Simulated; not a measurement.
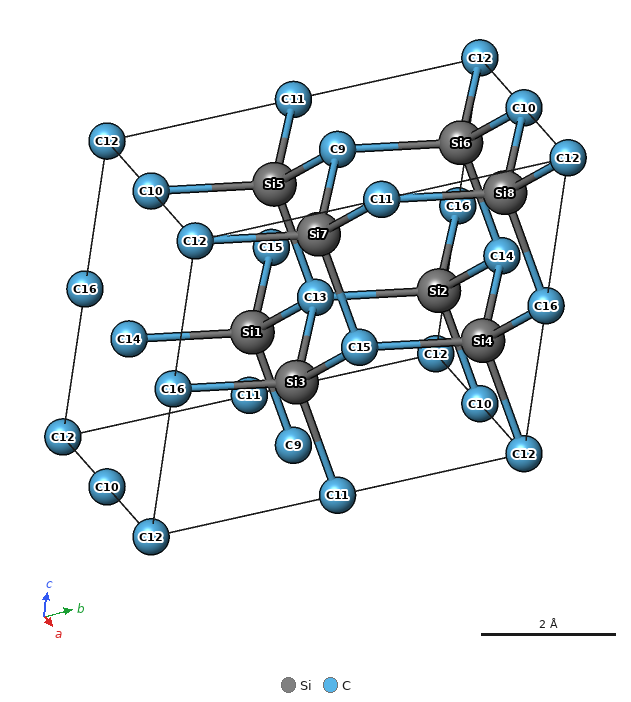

Fig. 1: The input geometry (ball-and-stick view of the cell of the calculation, seen slightly off an axis; atoms are numbered from 1 in the order of the input). An atom can appear more than once, as a periodic image.

# Single-point calculation of SiC

SiC (F-43m, 16 atoms in the cell), computed with DFT, PBE, plane waves, PAW, no spin polarisation.

The structure derives from a Materials Project entry. Figures and captions count atoms from 1; the log counts them from 0 in places.

## The program's output
```
Engine: dft, aarch64-unknown-linux-gnu
Pseudopotentials: kind: paw
Pseudopotential: Si, paw, valence charge 4, recommended cutoff 420 eV (normal), Si.paw
Pseudopotential: C, paw, valence charge 4, recommended cutoff 420 eV (normal), C.paw
Functional definition: PBE
  parameter kappa = 0.804
  parameter beta = 0.06672455060314922
  exchange = pbe_x(kappa = kappa, mu = beta*pi^2/3)
  correlation = pbe_c(beta = beta)
Crystal: 16 atoms, lattice volume = 168.024 Å³
Basis set: ecut = 420 eV, 3287 PW (Γ), exchange–correlation on 90×90×90 points (8 copies of the dense FFT grid, shifted against one another)
Bands: 48, of which v1, the nominal top of the filled ones, is band 32 counted from 1 (31 counted from 0)
Symmetry: 192 space group operations
Space group: F-43m (ITA 216), of the structure as read, at distance tolerance 5.5e-5 Å
k-points: 4 of 27 (time reversal used)
Non-local potential: Si, projectors of the file, l = 0: 2, l = 1: 2, l = 2: 2
Non-local potential: C, projectors of the file, l = 0: 2, l = 1: 2, l = 2: 1
PAW form: soft (Blöchl's): semilocal exchange-correlation on the pseudo side does not see the compensation charge
PAW one-centre angular grid: Si, 110 points (default); XC on 64 Gauss nodes
PAW one-centre angular grid: C, 110 points (default); XC on 64 Gauss nodes
Initial density: superposition of atomic densities (neutral atoms: chi_scale 0, normalization atom), corrected by the library's trained network
Initial wavefunctions: pseudopotential atomic-orbital guess
Functional: x = pbe(κ = 0.804, μ = 0.2195149727645171), c = pbe(β = 0.06672455060314922)
SCF iter   1: F=—  HF=-7097.194966 eV  |F-HF|=—  |Δ(HF+E_count)|=         —  Δρ=2.00e-3  dr2=6.59e-3  ethr=1.77e-3  ⟨swp⟩=6.8  Hψ=960  notcnv=0  defer=2
preconditioner: auto → Resta (q_TF=auto, 2.323 Å⁻¹)  ε∞=4.7  [insulator: Δε(μ)=1.348 eV  Ē_g=11.863 eV  σ=0.150 eV  W_gap=1.00  n_scr=26 (ndim 8)  ℏωp=22.9 eV  f_vac=0.000  D(μ)=0.00/eV (n_scr^D=0)  ε∞_Penn≈4.7]
SCF iter   2: F=—  HF=-7097.195649 eV  |F-HF|=—  |Δ(HF+E_count)|=   6.83e-4  Δρ=5.75e-4  dr2=1.91e-4  ethr=1.03e-5  ⟨swp⟩=2.0  Hψ=335  notcnv=0  defer=2
SCF iter   3: F=—  HF=-7097.196047 eV  |F-HF|=—  |Δ(HF+E_count)|=   3.98e-4  Δρ=2.68e-4  dr2=4.02e-5  ethr=2.98e-7  ⟨swp⟩=2.8  Hψ=304  notcnv=0
automatic band count: iteration 3 solves 43 bands in place of 48: the levels show a gap, and the empty bands left out lie too high to hold charge; the band table lists the bands solved (type scf.n_extra_bands for more)
SCF iter   4: F=—  HF=-7097.196248 eV  |F-HF|=—  |Δ(HF+E_count)|=   2.00e-4  Δρ=2.16e-5  dr2=4.16e-7  ethr=6.28e-8  ⟨swp⟩=2.0  Hψ=273  notcnv=0
iter 5 did not close the SCF: its close was put off for the readings that it lacked (scf_convergence_deferred on its scf_iter line)
SCF iter   5: F=-7097.196248 eV  HF=-7097.196248 eV  |F-HF|=1.32e-8  |Δ(HF+E_count)|=   7.13e-7  Δρ=3.61e-6  dr2=2.28e-8  ethr=6.50e-10  ⟨swp⟩=2.0  Hψ=289  notcnv=0
SCF iter   6: F=-7097.196248 eV  HF=-7097.196248 eV  |F-HF|=4.00e-11  |Δ(HF+E_count)|=   2.01e-8  Δρ=3.56e-7  dr2=1.40e-10  ethr=3.56e-11  ⟨swp⟩=5.5  Hψ=596  notcnv=0
SCF 1 converged in 6 iterations: F = -7097.196248 eV  dr2 = 1.40e-10
  greatest PAW one-centre occupation: 0.643 electrons in one spin orbital (limit 2), on the C atom at site 15 (counted from 0), in its partial waves of l = 0
```

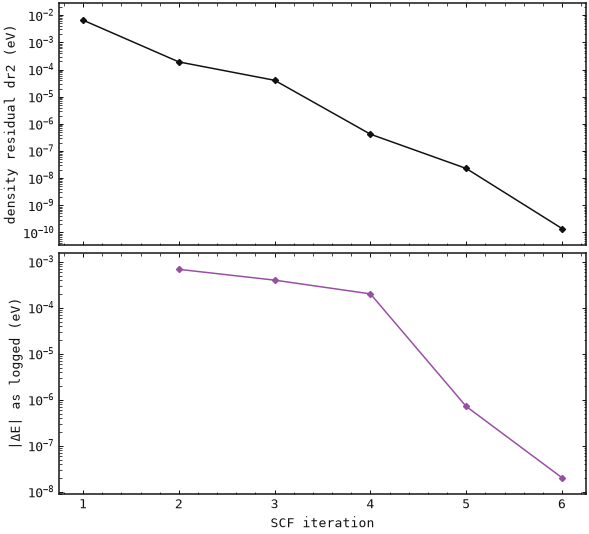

Fig. 2: Convergence of the self-consistent field: density residual dr2 and size of the energy change against the SCF iteration. The residual falls at every step.

```
SCF converged after 6 iterations
Free energy (F): -7097.196248 eV
Harris-Foulkes:  -7097.196248 eV  (|F-HF|=4.00e-11)
Internal energy: -7097.196248 eV  (E = F + TS)
E sigma→0 (E₀):  -7097.196248 eV
Fermi energy:    9.983822 eV
--- Per-component energies (eV) ---
  E_band       = 220.487086
  E_kinetic    = 1079.904373
  E_local      = -843.127827  (includes V_loc(G=0)·N_el)
  E_nonlocal   = 413.168363
  E_hartree    = 257.993041
  E_xc         = -841.920164
  E_vxc        = -872.222558  (∫ρ·V_xc dr)
  E_paw        = -4896.245406  (= ΣΔE_a)
  E_vpaw       = -73.221585  (= ΣTr[D̂ρ^β])
  E_aug_tail   = 0.000091  (compensation charges beyond the density's cutoff)
  E_ewald      = -2266.968720
  E_smearing   = -0.000000  (= −TS)
  E_closure    = -0.000000  (closes the sum)
  Σ components = -7097.196248   (vs F -7097.196248, Δ=0.00e0)
--- Forces (eV/Å), atoms counted from 1 ---
  atom   1  Si     0.00000000     0.00000000     0.00000000
  atom   2  Si     0.00000000    -0.00000000     0.00000000
  atom   3  Si     0.00000000     0.00000000     0.00000000
  atom   4  Si     0.00000000     0.00000000     0.00000000
  atom   5  Si     0.00000000     0.00000000     0.00000000
  atom   6  Si     0.00000000     0.00000000     0.00000000
  atom   7  Si     0.00000000     0.00000000     0.00000000
  atom   8  Si     0.00000000     0.00000000    -0.00000000
  atom   9  C     -0.00000000     0.00000000     0.00000000
  atom  10  C     -0.00000000    -0.00000000     0.00000000
  atom  11  C     -0.00000000    -0.00000000     0.00000000
  atom  12  C     -0.00000000    -0.00000000     0.00000000
  atom  13  C     -0.00000000    -0.00000000     0.00000000
  atom  14  C     -0.00000000    -0.00000000    -0.00000000
  atom  15  C     -0.00000000    -0.00000000     0.00000000
  atom  16  C     -0.00000000    -0.00000000     0.00000000
  max |Σ_I F_I| component: 5.41e-16 eV/Å
--- Stress (GPa, compression-positive) ---
        0.030825      -0.000000      -0.000000
       -0.000000       0.030825      -0.000000
       -0.000000      -0.000000       0.030825
  P = ⅓ Tr σ = 0.0308 GPa (0.308 kbar)
--- Band table (eV) ---
  k-point 0: bands = ["-5.9902", "-2.4772", "-2.4772", "-2.4772", "-2.4772", "-1.0390", "-1.0390", "-1.0390", "0.8426", "0.8426", "0.8426", "0.8426", "1.5454", "1.5454", "1.5454", "6.1410", "6.1410", "6.1410", "6.1410", "6.1410", "6.1410", "8.2503", "8.2503", "8.2503", "8.2503", "8.2503", "8.2503", "8.2503", "8.2503", "9.3004", "9.3004", "9.3004", "10.6673", "10.6673", "10.6673", "13.5684", "13.5684", "13.5684", "14.5905", "14.5905", "14.5905", "14.5905", "15.3390"]
  k-point 1: bands = ["-5.4572", "-3.9503", "-2.3331", "-2.3331", "-2.3331", "-1.7171", "-1.7171", "-1.7171", "1.5927", "1.5927", "1.5927", "2.4787", "2.4787", "2.4787", "3.1686", "5.0042", "5.0042", "5.0042", "6.5396", "6.5396", "6.5396", "6.5459", "6.5459", "6.5459", "6.9378", "7.5605", "7.5605", "7.5605", "8.4587", "8.4587", "8.9713", "8.9713", "12.0185", "12.0185", "12.0185", "14.0896", "14.0896", "14.0896", "14.8442", "15.4408", "15.4408", "15.4408", "15.4962"]
  k-point 2: bands = ["-5.2791", "-3.2487", "-2.8957", "-2.8957", "-2.8957", "-2.8957", "-0.8754", "-0.8754", "2.0399", "2.0399", "2.4216", "2.4216", "2.4216", "2.4216", "4.2509", "4.8453", "4.8453", "4.9684", "4.9684", "6.1194", "6.1194", "6.1194", "6.1194", "6.7145", "6.7145", "7.4967", "8.1535", "8.1535", "8.1535", "8.1535", "8.2015", "8.2015", "11.9219", "13.2736", "13.2736", "14.4546", "14.7605", "14.9257", "14.9257", "14.9257", "14.9257", "16.3023", "16.3023"]
  k-point 3: bands = ["-4.5926", "-4.0864", "-4.0864", "-2.6835", "-2.6835", "-1.4231", "-1.4070", "-1.4070", "1.9742", "1.9742", "2.2932", "3.3698", "3.3698", "3.7349", "4.5465", "4.5465", "4.6271", "4.6271", "5.2377", "5.2377", "5.4080", "6.2136", "6.2136", "6.8860", "6.9030", "6.9030", "7.1437", "7.5071", "7.5071", "7.5719", "7.5719", "8.9211", "13.0981", "14.1562", "14.1562", "14.1643", "14.1643", "14.3941", "14.3941", "16.2327", "16.7387", "16.7762", "16.7762"]
```

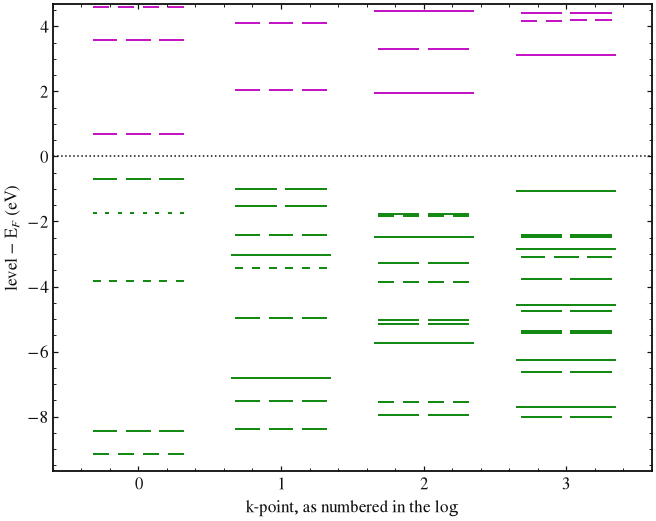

Fig. 3: Kohn–Sham levels near the Fermi level (dotted) at the few k-points that the log prints; levels within 0.02 eV of each other stand side by side. Among these points the highest filled and lowest empty levels are 1.37 eV apart, which is the gap on the mesh.

The run was set up as follows.

## Input
```yaml
crystal:
  lattice:
    - [0.0, 4.3797259407, -4.3797259407]
    - [4.3797259407, 4.3797259407, 0.0]
    - [4.3797259407, 0.0, -4.3797259407]
  atoms:
    - { symbol: Si, position: [0.375, 0.375, 0.375] }
    - { symbol: Si, position: [0.375, 0.875, 0.375] }
    - { symbol: Si, position: [0.875, 0.375, 0.375] }
    - { symbol: Si, position: [0.875, 0.875, 0.375] }
    - { symbol: Si, position: [0.375, 0.375, 0.875] }
    - { symbol: Si, position: [0.375, 0.875, 0.875] }
    - { symbol: Si, position: [0.875, 0.375, 0.875] }
    - { symbol: Si, position: [0.875, 0.875, 0.875] }
    - { symbol: C, position: [0.5, 0.5, 0.0] }
    - { symbol: C, position: [0.5, 0.0, 0.0] }
    - { symbol: C, position: [1.0, 0.5, 0.0] }
    - { symbol: C, position: [1.0, 0.0, 0.0] }
    - { symbol: C, position: [0.5, 0.5, 0.5] }
    - { symbol: C, position: [0.5, 0.0, 0.5] }
    - { symbol: C, position: [1.0, 0.5, 0.5] }
    - { symbol: C, position: [1.0, 0.0, 0.5] }
basis:
  ecutwfc: 420
  xc_grid: 2
kpoints:
  mp_grid: { grid: [3, 3, 3], shift: [0.0, 0.0, 0.0] }
hamiltonian:
  xc: pbe
scf:
  occupations: { method: gaussian, width: 0.15 }
output:
  forces: true
  eigenvalues: true
  stress: true
```

Command:
```bash
dft run input.yaml --threads 4 --pin off --max-ram 8192MiB --backend cpu --events-out ev --progress --plain --runs-dir out
```

## Key numbers

```tsv
quantity	value
outcome	converged
space group (tolerance 0.01 Å)	F-43m (216)
electrons treated	64
free energy	−7097.1962 eV
Fermi energy	9.984 eV
gap on the k-point mesh	1.37 eV
pressure	0.03 GPa
largest force (length of the vector)	under 0.001 eV/Å
hardware	4 threads of Arm Neoverse N1, 16 GiB of memory available, shared host
wall time	1.5 s (CPU time 4.6 s)
peak memory	0.43 GiB
```

## Remarks

Settings chosen away from the usual ones: scf.occupations.width set to 0.15 (from 0.01).
